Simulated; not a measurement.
# Si_Al in Al₂O₃: formation energy and charge states

Si on an Al site (Si_Al) in Al₂O₃ (R3̄c), in a supercell of 80 atoms. The energies are PBE results of an electronic-structure code. Formation energies are given with chemical potentials of the pure elements. For Al that is the Al-rich limit. Other conditions shift all charge states alike, by an amount that depends on the compounds of Si too. The solid line is the lowest formation energy, dotted lines continue each charge state, and the slope is the charge.

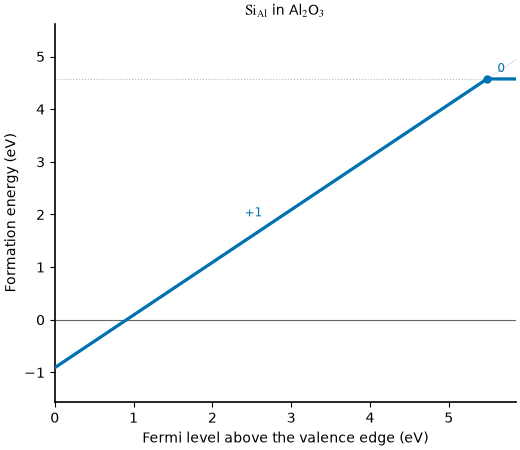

From the valence edge to the conduction edge the lowest charge state goes +1 → 0. The transition level is ε(+1/0) = 5.48 eV above the valence edge. The formation energy is negative below about 0.9 eV; the crystal would take up the defect until the Fermi level leaves that range.

Charge states from +1 to 0 were run. The corrections for finite cell size reach 0.25 eV. PBE gives a gap of 5.85 eV, probably less than the measured one, and it can misplace deep levels by an eV or more. The chemical potential of Si is that of the pure element; where a compound with the host's elements holds it more firmly, the true limit is lower, which raises all these energies alike and leaves the levels alone.

Values given without a source come from calculations.

Wall times in the study that this comes from, which may hold more runs than are used here, all on 4 threads of Arm Neoverse V2, shared host:

| run | level | formula | atoms | charge | k-mesh | cutoff | wall time |
| --- | --- | --- | --- | --- | --- | --- | --- |
| relaxation of atoms | PBE, spin-polarised | Al31SiO48 | 80 | 0 | 1×1×1 | 420 eV | 54 s |
| relaxation of atoms | PBE | Al31SiO48 | 80 | +1 | 1×1×1 | 420 eV | 21 s |
| relaxation of atoms | PBE | Al2O3 | 10 | 0 | 2×2×2 | 420 eV | 0.98 s |
| SCF and fields at the nuclei, from a saved state | PBE, spin-polarised | Al31SiO48 | 80 | 0 | 1×1×1 | 420 eV | 19 s |
| SCF, from a saved state | PBE | Al31SiO48 | 80 | +1 | 1×1×1 | 420 eV | 7.3 s |
| SCF, from a saved state | PBE, spin-polarised | Al31SiO48 | 80 | 0 | 1×1×1 | 420 eV | 14 s |
| SCF and bands | PBE | Al2O3 | 10 | 0 | 2×2×2 | 420 eV | 2.3 s |
| place-levels (post-processing) | PBE | Al31SiO48 | 80 | 0 | – | – | 0.18 s |

Each time is that of one step. Some steps read the files of earlier runs, which need not all be listed here.
